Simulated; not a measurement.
## O_i (4-fold void) (+1) in a 96-atom cell of TiO2 (Pbcn)

One charge state (+1) of a self-interstitial in TiO2 (Pbcn), run in a cell of 96 host atoms with 1 O put in.

Calculated with an electronic-structure code; plane-wave PAW DFT, r2SCAN; relaxation and single points of a defect supercell at fixed charge in a uniform background.

## 1. The structure

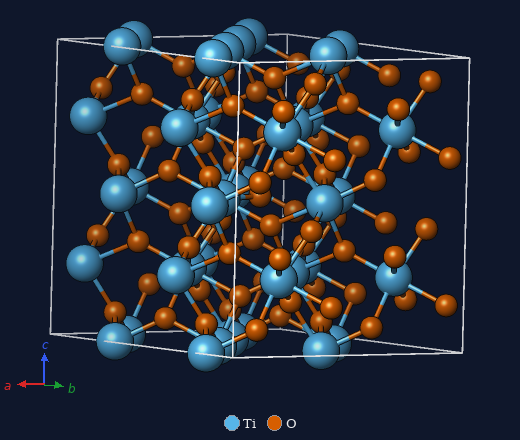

The starting structure, seen from a free direction (titanium blue, oxygen orange). Some periodic images of atoms are drawn too.

The cell holds 97 atoms: 32 Ti and 65 O. Cell: a = 9.092 Å, b = 11.028 Å, c = 9.789 Å, α = 90.0°, β = 90.0°, γ = 90.0°. It derives from TiO2 (space group Pbcn). Nearest the centre at fractional (0.312, 0.062, 0.378): O97 at 0.00 Å, O23 at 1.72 Å, O31 at 1.72 Å, O9 at 1.73 Å, Ti52 at 1.73 Å, O12 at 2.29 Å, O30 at 2.38 Å, O10 at 2.44 Å. The cell carries charge +1.

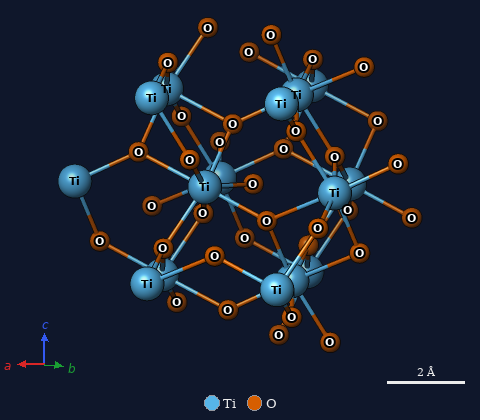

The atoms within 5 Å of the centre.

Known beforehand: the electronic dielectric constant, (8.12, 6.56, 7.66), and the static one, (96.87, 32.60, 88.33), computed on the host (DFPT, PBEsol, on the r2SCAN cell), and a cell off the functional's own equilibrium shifts the ionic part.

The cell's shortest repeat is 9.1 Å.

The total moment is held at 1 μB.

## 2. Relaxing the atoms, r2SCAN

Each atom starts 0.05 Å or so off its site in a random direction. Forces are taken at one point at (¼, ¼, ¼). The cell holds 1 electron fewer than the neutral one, with a uniform background that keeps it neutral on the whole. The electron count is odd, so at least one spin is unpaired; this run locks the moment at 1 μB.

qp1_M1.relax/input.yaml

```yaml
crystal:
  lattice:
    - [9.09219236, 0.0, 0.0]
    - [0.0, 11.02767219, 0.0]
    - [0.0, 0.0, 9.78926936]
  atoms:
    - { symbol: Ti, position: [0.25, 0.33790918, 0.375] }
    - { symbol: Ti, position: [0.0, 0.41209082, 0.125] }
    - { symbol: Ti, position: [0.25, 0.16209082, 0.125] }
    - { symbol: Ti, position: [0.0, 0.08790918, 0.375] }
    - { symbol: O, position: [0.36443544, 0.30908056, 0.04041664] }
    - { symbol: O, position: [0.11443544, 0.44091944, 0.45958336] }
    - { symbol: O, position: [0.38556456, 0.44091944, 0.29041664] }
    - { symbol: O, position: [0.13556456, 0.30908056, 0.20958336] }
    - { symbol: O, position: [0.36443544, 0.19091944, 0.29041664] }
    - { symbol: O, position: [0.11443544, 0.05908056, 0.20958336] }
    - { symbol: O, position: [0.38556456, 0.05908056, 0.04041664] }
    - { symbol: O, position: [0.13556456, 0.19091944, 0.45958336] }
[... 2 atom lines left out ...]
    - { symbol: Ti, position: [0.25, 0.16209082, 0.625] }
[... 1 atom line left out ...]
    - { symbol: O, position: [0.36443544, 0.30908056, 0.54041664] }
[... 2 atom lines left out ...]
    - { symbol: O, position: [0.13556456, 0.30908056, 0.70958336] }
    - { symbol: O, position: [0.36443544, 0.19091944, 0.79041664] }
    - { symbol: O, position: [0.11443544, 0.05908056, 0.70958336] }
    - { symbol: O, position: [0.38556456, 0.05908056, 0.54041664] }
    - { symbol: O, position: [0.13556456, 0.19091944, 0.95958336] }
    - { symbol: Ti, position: [0.25, 0.83790918, 0.375] }
    - { symbol: Ti, position: [0.0, 0.91209082, 0.125] }
[... 2 atom lines left out ...]
    - { symbol: O, position: [0.36443544, 0.80908056, 0.04041664] }
    - { symbol: O, position: [0.11443544, 0.94091944, 0.45958336] }
    - { symbol: O, position: [0.38556456, 0.94091944, 0.29041664] }
    - { symbol: O, position: [0.13556456, 0.80908056, 0.20958336] }
    - { symbol: O, position: [0.36443544, 0.69091944, 0.29041664] }
[... 2 atom lines left out ...]
    - { symbol: O, position: [0.13556456, 0.69091944, 0.45958336] }
[... 1 atom line left out ...]
    - { symbol: Ti, position: [0.0, 0.91209082, 0.625] }
[... 2 atom lines left out ...]
    - { symbol: O, position: [0.36443544, 0.80908056, 0.54041664] }
    - { symbol: O, position: [0.11443544, 0.94091944, 0.95958336] }
    - { symbol: O, position: [0.38556456, 0.94091944, 0.79041664] }
    - { symbol: O, position: [0.13556456, 0.80908056, 0.70958336] }
[... 7 atom lines left out ...]
    - { symbol: Ti, position: [0.5, 0.08790918, 0.375] }
[... 3 atom lines left out ...]
    - { symbol: O, position: [0.63556456, 0.30908056, 0.20958336] }
    - { symbol: O, position: [0.86443544, 0.19091944, 0.29041664] }
    - { symbol: O, position: [0.61443544, 0.05908056, 0.20958336] }
[... 1 atom line left out ...]
    - { symbol: O, position: [0.63556456, 0.19091944, 0.45958336] }
[... 9 atom lines left out ...]
    - { symbol: O, position: [0.61443544, 0.05908056, 0.70958336] }
    - { symbol: O, position: [0.88556456, 0.05908056, 0.54041664] }
[... 1 atom line left out ...]
    - { symbol: Ti, position: [0.75, 0.83790918, 0.375] }
    - { symbol: Ti, position: [0.5, 0.91209082, 0.125] }
[... 3 atom lines left out ...]
    - { symbol: O, position: [0.61443544, 0.94091944, 0.45958336] }
    - { symbol: O, position: [0.88556456, 0.94091944, 0.29041664] }
    - { symbol: O, position: [0.63556456, 0.80908056, 0.20958336] }
[... 5 atom lines left out ...]
    - { symbol: Ti, position: [0.5, 0.91209082, 0.625] }
[... 10 atom lines left out ...]
    - { symbol: O, position: [0.312369, 0.062218, 0.378465] }
  host:
    repeats: [2, 2, 2]
    atoms:
      - { symbol: Ti, position: [0.5, 0.67581836, 0.75] }
      - { symbol: Ti, position: [0.0, 0.82418164, 0.25] }
      # ... 10 more atoms of the perfect host
total_charge: 1
basis:
  ecutwfc: 500
  xc_grid: 2
hamiltonian:
  xc: r2scan
  pseudopotentials: { kind: paw, paw: { folder: soft_1 } }
kpoints:
  mp_grid: { grid: [1, 1, 1], shift: [0.25, 0.25, 0.25] }
magnetization:
  spin_polarized: true
  initial_magnetization: 1
  spin_locking: { lock_magnetization: hard }
scf:
  occupations: { method: fixed }
  max_iter: 100
output:
  forces: true
  charged_corrections:
    epsilon: [8.12, 6.56, 7.66]
    static_epsilon: [96.87, 32.6, 88.33]
    defect_position: [0.312369, 0.062218, 0.378465]
relax:
  f_tol: 0.02
  max_steps: 80
  random_displacement: { amplitude: 0.05, seed: 7155 }
checkpoint:
  write: "../qp1_M1.relax.run"
  compress: false
  write_wavefunctions: true
  write_every: 100000
```

Launch:

```console
> dft run input.yaml --threads 10 --pin off --max-ram 37683MiB --backend cuda --events-out ev --progress --plain --runs-dir out
```

Numbers of over 12 decimals in the logs are rounded to 6 here.

Output:

```text
[... repeated set-up lines and file paths are left out, and long positions are rounded to six places ...]
Warning: This run holds its total moment fixed (magnetization.spin_locking.lock_magnetization: hard) and mixes its density by anderson or broyden (scf.mixing.algorithm, typed or taken by auto). [...]
Engine: dft, x86_64-unknown-linux-gnu
Pseudopotentials: kind: paw
Pseudopotential: Ti, paw, valence charge 12, recommended cutoff 500 eV (meta_gga), soft_1/Ti.paw
Pseudopotential: O, paw, valence charge 6, recommended cutoff 500 eV (meta_gga), soft_1/O.paw
Functional definition: r2SCAN
  parameter k0 = 0.174
  parameter k1 = 0.065
  parameter a1 = 4.9479
  exchange = r2scan_x(k0 = k0, k1 = k1, a1 = a1)
  correlation = r2scan_c
device memory: the entry about to start is reckoned to put 9.2 GiB on a device that reports 78.6 GiB free
GPU FFT provider: cuFFT
GPU libraries: cuBLAS 13.8.2, cuFFT 12.4.0, cuSOLVER 12.3.4
Crystal: 97 atoms, lattice volume = 981.528 Å³
Basis set: ecut = 500 eV, 24899 PW (Γ), exchange–correlation on 144×162×144 points (8 copies of the dense FFT grid, shifted against one another)
Bands: 484, of which v1, the nominal top of the filled ones, is band 387 counted from 1 (386 counted from 0)
Symmetry: 1 space group operations
k-points: 1
Non-local potential: Ti, projectors of the file, l = 0: 3, l = 1: 2, l = 2: 3, l = 3: 1
Non-local potential: O, projectors of the file, l = 0: 2, l = 1: 2, l = 2: 1
PAW form: soft (Blöchl's): semilocal exchange-correlation on the pseudo side does not see the compensation charge
PAW frozen core: Ti, regenerated for the run's functional (the file was generated under x = pbe(κ = 0.804, μ = 0.219515), c = pbe(β = 0.066725))
PAW frozen core: O, regenerated for the run's functional (the file was generated under x = pbe(κ = 0.804, μ = 0.219515), c = pbe(β = 0.066725))
PAW one-centre angular grid: Ti, 590 points (default); XC on 160 Gauss nodes
PAW one-centre angular grid: O, 302 points (default); XC on 160 Gauss nodes
Initial density: superposition of atomic densities (chi_scale 0.1, normalization cell, long waves kept (reshape's long-wave potential 0.24 eV rms))
Starting moments: Σ|m| = 1 μB on 97 of 97 sites
Initial wavefunctions: pseudopotential atomic-orbital guess
GPU buffer pool allocated for 419904 grid points (all kernels)
GPU transforms: local potential and band sums: pruned to the plane-wave sphere, on 72×81×72
Functional: x = r2scan, c = r2scan; τ floored in thin density (d = 2e-4 eV/Å³)
SCF iter   1: F=—  HF=-117253.120665 eV  |F-HF|=—  |Δ(HF+E_count)|=         —  Δρ=4.66e-2 (↑4.57e-2 ↓4.66e-2)  dr2=1.12e2  dr2_τ=2.91e0  dr2_m=8.44e-2  M=1.000 μB ∫|m|=1.034 μB  β_m=1.20  ethr=3.10e-3  ⟨swp⟩=3.0  Hψ=2644  notcnv=0  defer=158
preconditioner: auto → Resta (q_TF=auto, 2.622 Å⁻¹)  ε∞=7.2  [insulator: Δε(μ)=0.033 eV  Ē_g=10.824 eV  n_scr=286 (ndim 8)  ℏωp=26.9 eV  f_vac=0.000  ε∞_Penn≈7.2]
spin=Collinear: Resta preconditioning applied to the charge; magnetization (m = ρ↑ − ρ↓) channel mixes plain (no charge-response kernel on spin).
SCF iter   2: F=—  HF=-117246.051782 eV  |F-HF|=—  |Δ(HF+E_count)|=    7.07e0  Δρ=2.51e-2 (↑2.51e-2 ↓2.46e-2)  dr2=2.38e1  dr2_τ=4.30e-1  dr2_m=3.70e-1  M=1.000 μB ∫|m|=1.193 μB  β_m=1.20  ethr=3.10e-3  ⟨swp⟩=4.5  Hψ=1599  notcnv=0  defer=177  κ⁻¹=1.0e0(r=1)
SCF iter   3: F=—  HF=-117247.584366 eV  |F-HF|=—  |Δ(HF+E_count)|=    1.53e0  Δρ=1.66e-2 (↑1.66e-2 ↓1.64e-2)  dr2=8.19e0  dr2_τ=1.24e-1  dr2_m=3.87e-2  M=1.000 μB ∫|m|=1.181 μB  β_m=1.20  ethr=3.08e-3  ⟨swp⟩=4.0  Hψ=1569  notcnv=0  defer=183  κ⁻¹=7.7e-2(r=2)
SCF iter   4: F=—  HF=-117248.449670 eV  |F-HF|=—  |Δ(HF+E_count)|=   8.65e-1  Δρ=9.95e-3 (↑9.77e-3 ↓9.95e-3)  dr2=2.74e0  dr2_τ=4.38e-2  dr2_m=1.05e-2  M=1.000 μB ∫|m|=1.217 μB  β_m=1.20  ethr=1.06e-3  ⟨swp⟩=4.0  Hψ=1311  notcnv=0  defer=190  κ⁻¹=1.7e-2(r=3)
SCF iter   5: F=—  HF=-117248.803288 eV  |F-HF|=—  |Δ(HF+E_count)|=   3.54e-1  Δρ=3.39e-3 (↑3.39e-3 ↓3.30e-3)  dr2=3.10e-1  dr2_τ=6.14e-3  dr2_m=4.35e-3  M=1.000 μB ∫|m|=1.206 μB  β_m=1.20  ethr=3.55e-4  ⟨swp⟩=4.5  Hψ=1319  notcnv=0  defer=191  κ⁻¹=3.5e-3(r=4)
SCF iter   6: F=—  HF=-117248.832824 eV  |F-HF|=—  |Δ(HF+E_count)|=   2.95e-2  Δρ=1.87e-3 (↑1.86e-3 ↓1.87e-3)  dr2=8.65e-2  dr2_τ=2.04e-3  dr2_m=4.94e-4  M=1.000 μB ∫|m|=1.178 μB  β_m=1.20  ethr=4.00e-5  ⟨swp⟩=3.0  Hψ=1560  notcnv=0  defer=191  κ⁻¹=7.3e-4(r=5)
SCF iter   7: F=—  HF=-117248.860145 eV  |F-HF|=—  |Δ(HF+E_count)|=   2.73e-2  Δρ=9.46e-4 (↑9.29e-4 ↓9.46e-4)  dr2=2.18e-2  dr2_τ=5.36e-4  dr2_m=1.09e-4  M=1.000 μB ∫|m|=1.177 μB  β_m=1.20  ethr=1.12e-5  ⟨swp⟩=3.0  Hψ=1242  notcnv=0  defer=191  κ⁻¹=1.4e-4(r=6)
SCF iter   8: F=—  HF=-117248.867741 eV  |F-HF|=—  |Δ(HF+E_count)|=   7.60e-3  Δρ=4.65e-4 (↑4.62e-4 ↓4.65e-4)  dr2=5.79e-3  dr2_τ=1.13e-4  dr2_m=1.81e-5  M=1.000 μB ∫|m|=1.178 μB  β_m=1.20  ethr=2.82e-6  ⟨swp⟩=2.0  Hψ=1304  notcnv=0  defer=191  κ⁻¹=3.0e-5(r=7)
SCF iter   9: F=—  HF=-117248.872201 eV  |F-HF|=—  |Δ(HF+E_count)|=   4.46e-3  Δρ=2.17e-4 (↑2.17e-4 ↓2.11e-4)  dr2=1.11e-3  dr2_τ=2.34e-5  dr2_m=9.18e-6  M=1.000 μB ∫|m|=1.178 μB  β_m=1.20  ethr=7.48e-7  ⟨swp⟩=2.0  Hψ=1732  notcnv=0  defer=191  κ⁻¹=6.5e-6(r=8)
SCF iter  10: F=—  HF=-117248.872406 eV  |F-HF|=—  |Δ(HF+E_count)|=   2.05e-4  Δρ=1.17e-4 (↑1.17e-4 ↓1.16e-4)  dr2=3.00e-4  dr2_τ=7.30e-6  dr2_m=1.95e-6  M=1.000 μB ∫|m|=1.178 μB  β_m=1.20  ethr=1.44e-7  ⟨swp⟩=2.0  Hψ=1299  notcnv=0  defer=191  κ⁻¹=1.5e-5(r=8)
SCF iter  11: F=—  HF=-117248.872515 eV  |F-HF|=—  |Δ(HF+E_count)|=   1.09e-4  Δρ=5.48e-5 (↑5.41e-5 ↓5.48e-5)  dr2=5.87e-5  dr2_τ=1.59e-6  dr2_m=5.67e-7  M=1.000 μB ∫|m|=1.179 μB  β_m=1.20  ethr=3.88e-8  ⟨swp⟩=2.0  Hψ=1300  notcnv=0  defer=191  κ⁻¹=6.7e-6(r=8)
SCF iter  12: F=—  HF=-117248.872546 eV  |F-HF|=—  |Δ(HF+E_count)|=   3.10e-5  Δρ=3.28e-5 (↑3.28e-5 ↓2.75e-5)  dr2=1.66e-5  dr2_τ=3.91e-7  dr2_m=6.56e-7  M=1.000 μB ∫|m|=1.179 μB  β_m=1.20  ethr=7.60e-9  ⟨swp⟩=2.0  Hψ=1299  notcnv=0  defer=191  κ⁻¹=3.7e-6(r=8)
SCF iter  13: F=—  HF=-117248.872554 eV  |F-HF|=—  |Δ(HF+E_count)|=   7.87e-6  Δρ=2.31e-5 (↑2.31e-5 ↓1.75e-5)  dr2=7.29e-6  dr2_τ=1.46e-7  dr2_m=4.27e-7  M=1.000 μB ∫|m|=1.180 μB  β_m=1.20  ethr=1.29e-9  ⟨swp⟩=4.0  Hψ=2268  notcnv=0  κ⁻¹=1.1e-5(r=8)
SCF iter  14: F=-117248.872562 eV  HF=-117248.872560 eV  |F-HF|=2.38e-6  |Δ(HF+E_count)|=   5.68e-6  Δρ=1.30e-5 (↑1.30e-5 ↓1.12e-5)  dr2=1.95e-6  dr2_τ=4.45e-8  dr2_m=1.65e-7  M=1.000 μB ∫|m|=1.181 μB  ethr=9.44e-10  ⟨swp⟩=4.0  Hψ=2459  notcnv=0
SCF 1 converged in 14 iterations: F = -117248.872562 eV  dr2 = 1.95e-6
[...]
relax step  17: F+E_penalty+E_count = -117255.03838643 eV  Δ(F+E_penalty+E_count) = -2.048e-2 eV  max|allowed force component| = 9.814e-2 eV/Å  Δτ_max = 0.0744 Å  (8 SCF iters, dr2 threshold 3.73e-5 eV, accepted)
relax step  18: F+E_penalty+E_count = -117255.03687104 eV  Δ(F+E_penalty+E_count) = +1.515e-3 eV  max|allowed force component| = 2.566e-1 eV/Å  Δτ_max = 0.0688 Å  (10 SCF iters, dr2 threshold 6.02e-7 eV, rejected (line search))
relax step  19: F+E_penalty+E_count = -117255.04308599 eV  Δ(F+E_penalty+E_count) = -4.700e-3 eV  max|allowed force component| = 9.143e-2 eV/Å  Δτ_max = 0.0244 Å  (11 SCF iters, accepted)
relax step  20: F+E_penalty+E_count = -117255.04342903 eV  Δ(F+E_penalty+E_count) = -3.430e-4 eV  max|allowed force component| = 1.537e-2 eV/Å  Δτ_max = 0.0039 Å  (7 SCF iters, dr2 threshold 5.22e-7 eV, accepted)
iter 1 solved again at ethr=3.90e-11 eV; its pass at ethr=3.10e-3 eV (dr2=3.02e-7 eV) is discarded
SCF iter   1: F=—  HF=-117255.043429 eV  |F-HF|=—  |Δ(HF+E_count)|=         —  Δρ=4.26e-6 (↑3.76e-6 ↓4.26e-6)  dr2=3.00e-7  dr2_τ=8.37e-9  dr2_m=7.05e-9  M=1.000 μB ∫|m|=1.181 μB  β_m=1.20  ethr=3.90e-11  ⟨swp⟩=1.0  Hψ=2346  notcnv=0  defer=173
SCF iter   2: F=—  HF=-117255.043429 eV  |F-HF|=—  |Δ(HF+E_count)|=   4.86e-8  Δρ=2.93e-6 (↑2.87e-6 ↓2.93e-6)  dr2=1.82e-7  dr2_τ=4.10e-9  dr2_m=2.29e-10  M=1.000 μB ∫|m|=1.181 μB  β_m=1.20  ethr=3.89e-11  ⟨swp⟩=2.0  Hψ=1122  notcnv=0  defer=173  κ⁻¹=1.0e0(r=1)
SCF iter   3: F=-117255.043429 eV  HF=-117255.043429 eV  |F-HF|=1.25e-9  |Δ(HF+E_count)|=   6.47e-8  Δρ=1.08e-6 (↑1.01e-6 ↓1.08e-6)  dr2=4.39e-8  dr2_τ=8.42e-10  dr2_m=4.64e-10  M=1.000 μB ∫|m|=1.181 μB  ethr=1.29e-11  ⟨swp⟩=2.0  Hψ=2677  notcnv=0
SCF 21 converged in 3 iterations: F = -117255.043429 eV  dr2 = 4.39e-8
relax step  21: F+E_penalty+E_count = -117255.04342906 eV  Δ(F+E_penalty+E_count) = -3.446e-8 eV  max|allowed force component| = 1.540e-2 eV/Å  Δτ_max = 0.0000 Å  (3 SCF iters, accepted)
NSCF: frozen V_eff on 1 k-points
the band table was solved once a step of the walk had ended and its energy, with any forces and stress, was formed, with the checks that follow a solve (4438 applications of the Hamiltonian). They found nothing against the state; [...]
iter 1 solved again at ethr=5.71e-12 eV; its pass at ethr=3.10e-3 eV (dr2=4.41e-8 eV) is discarded
SCF iter   1: F=—  HF=-117255.043429 eV  |F-HF|=—  |Δ(HF+E_count)|=         —  Δρ=1.08e-6 (↑1.01e-6 ↓1.08e-6)  dr2=4.38e-8  dr2_τ=8.42e-10  dr2_m=4.64e-10  M=1.000 μB ∫|m|=1.181 μB  β_m=1.20  ethr=5.71e-12  ⟨swp⟩=2.0  Hψ=3459  notcnv=0
SCF iter   2: F=-117255.043429 eV  HF=-117255.043429 eV  |F-HF|=1.08e-9  |Δ(HF+E_count)|=   5.21e-9  Δρ=7.71e-7 (↑7.68e-7 ↓7.71e-7)  dr2=2.78e-8  dr2_τ=3.12e-10  dr2_m=1.86e-11  M=1.000 μB ∫|m|=1.181 μB  ethr=5.67e-12  ⟨swp⟩=3.0  Hψ=2007  notcnv=0
SCF 22 converged in 2 iterations: F = -117255.043429 eV  dr2 = 2.78e-8
NSCF: frozen V_eff on 1 k-points
the band table was solved once a step of the walk had ended and its energy, with any forces and stress, was formed, with the checks that follow a solve (3468 applications of the Hamiltonian). They found nothing against the state; [...]
SCF converged after 2 iterations
Stability not checked: this state was not tested for a lower state beside it, because the mixer in use, unlike msr1, does not test its closes by its own steps (another_mixer; see scf.mixing.algorithm and scf.lower_state_search)
Magnetization: 1.0000 μB (387.0000 up, 386.0000 down)
Absolute magnetization: 1.1833 μB (∫|ρ↑−ρ↓|, with the PAW one-centre terms)
Spin contamination: 0.0069 ħ² per cell (⟨S²⟩ above its minimum at these occupations)
Per-site moments (μB) at R_I (Å): [(-0.00326836, 0.737636), (-6.522343605485155e-5, 0.771344), (-0.00290948, 0.741257), [... 94 left out ...]
Free energy (F): -117255.043429 eV
Harris-Foulkes:  -117255.043429 eV  (|F-HF|=1.08e-9)
Internal energy: -117255.043429 eV  (E = F + TS)
E sigma→0 (E₀):  -117255.043429 eV
Fermi energy:    8.672308 (↑ 8.647930, ↓ 8.672308) eV
--- Per-component energies (eV) ---
  E_band       = -6798.783431
  E_kinetic    = 19963.367543
  E_local      = -49509.375326  (includes V_loc(G=0)·N_el)
  E_nonlocal   = 5141.367308
  E_hartree    = 18603.849500
  E_xc         = -8253.104587
  E_vxc        = -11858.854478  (∫ρ·V_xc dr)
  E_paw        = -44232.197198  (= ΣΔE_a)
  E_vpaw       = -8501.358697  (= ΣTr[D̂ρ^β])
  E_aug_tail   = 0.016925  (compensation charges beyond the density's cutoff)
  E_vtau       = 758.353428  (kinetic-family band-sum trace: ∫τ·v_τ [+ j·A + Jᵃ·Aᵃ] dr)
  E_ewald      = -58958.780816
  E_core_change = -10.186777  (= ΣΔE_core)
  E_smearing   = -0.000000  (= −TS)
  E_closure    = -0.000000  (closes the sum)
  E_deformation_potential = 19.245550  (in the stress; not in F)
  Σ components = -117255.043429   (vs F -117255.043429, Δ=0.00e0)
--- Forces (eV/Å), atoms counted from 1 ---
  atom   1  Ti    -0.00328158     0.00250831     0.00403768
  atom   2  Ti    -0.00162407     0.00539353    -0.00238028
  [... 6 atoms left out ...]
  atom   9  O      0.00326556     0.01090400     0.01095601
  atom  10  O      0.00557261     0.00484385     0.00338382
  [... 1 atom left out ...]
  atom  12  O      0.00976901     0.00339402    -0.00554415
  [... 2 atoms left out ...]
  atom  15  Ti    -0.00170189     0.00273015     0.00899386
  [... 7 atoms left out ...]
  atom  23  O      0.00102946     0.00439791    -0.00846830
  [... 1 atom left out ...]
  atom  25  Ti     0.00006803     0.00138816    -0.00081123
  [... 4 atoms left out ...]
  atom  30  O      0.00241097     0.00385361    -0.00248986
  atom  31  O      0.00124251     0.00847620     0.00226342
  [... 20 atoms left out ...]
  atom  52  Ti     0.00474613    -0.01197963     0.00502707
  [... 44 atoms left out ...]
  atom  97  O      0.00354019    -0.00750886    -0.00316729
  max |Σ_I F_I| component: 5.19e-3 eV/Å
--- Charged-cell corrections in eV (Makov–Payne, q = +1.000 e, ε = [96.870, 32.600, 88.330]) ---
  F (periodic)     = -117255.043429  (uncorrected; the corrections below are reported, never added to it)
  E_corr1          = +0.025420  (monopole, q²α_M/2ε̄L, of the cell on which ε is isotropic)
  F Makov-Payne    = -117255.018009  (F + E_corr1; no measured alignment; for a localised charge, not one spread in a band: unchecked)
  no potential alignment in this run, which stands beside a crystal: run the host's input off dft write-host-input, and read the two finished runs by dft place-levels (neither reads a slab, a wire or a sheet, whose cell leaves a vacuum)
--- Band table (eV) ---
  k-point 0 ↑: bands = ["-49.9301", "-49.9215", "-49.9194", "-49.9014", [... 476 left out ...] "13.7199", "13.7732", "13.8034", "14.2859"]
  k-point 0 ↓: bands = ["-49.9302", "-49.9258", "-49.9253", "-49.9201", [... 476 left out ...] "13.7235", "13.7764", "13.8046", "14.2893"]
--- Relaxed structure (21 steps of the walk, 19 accepted, 0 SCFs on fresh bases) ---
  F+E_penalty+E_count = -117255.04342906 eV   max|allowed force component| = 1.540e-2 eV/Å
  atoms:
    - { symbol: Ti, position: [0.239383, 0.352751, 0.380832] }
    - { symbol: Ti, position: [-0.000239, 0.410434, 0.127410] }
    [... 6 atoms left out ...]
    - { symbol: O, position: [0.418069, 0.232867, 0.331233] }
    - { symbol: O, position: [0.108300, 0.057280, 0.204881] }
    [... 1 atom left out ...]
    - { symbol: O, position: [0.141699, 0.193625, 0.454635] }
    [... 2 atoms left out ...]
    - { symbol: Ti, position: [0.251037, 0.162278, 0.624565] }
    [... 7 atoms left out ...]
    - { symbol: O, position: [0.388216, 0.058678, 0.541140] }
    [... 1 atom left out ...]
    - { symbol: Ti, position: [0.251877, 0.833013, 0.375815] }
    [... 4 atoms left out ...]
    - { symbol: O, position: [0.116452, 0.941654, 0.457554] }
    - { symbol: O, position: [0.393577, 0.926161, 0.293036] }
    [... 20 atoms left out ...]
    - { symbol: Ti, position: [0.519143, 0.069112, 0.384410] }
    [... 44 atoms left out ...]
    - { symbol: O, position: [0.354270, 0.138051, 0.276455] }
```

Elapsed: 38 s, on 1 × NVIDIA H100 80GB HBM3 with 10 threads of AMD EPYC 7R13 (Zen 3), shared host; peak memory 3 GiB; 1.7 min of CPU time.

[end of part 1 of 2]

[Logs are printed without paths, hosts, clocks, repeated set-up lines and the standing remarks that a program may print on its own settings, such as how far it seeks lower states.]

[Hosts, paths, dates, database ids (printed as entryN), source tags and the programs' standing remarks are cut or masked in the printed files.]

[A defect's name tells the site on which it was built; relaxed atoms can leave that site.]

[For some hosts the program warned that the k-mesh of the response run may be too coarse for force constants and the static dielectric constant; such warnings are not shown here.]
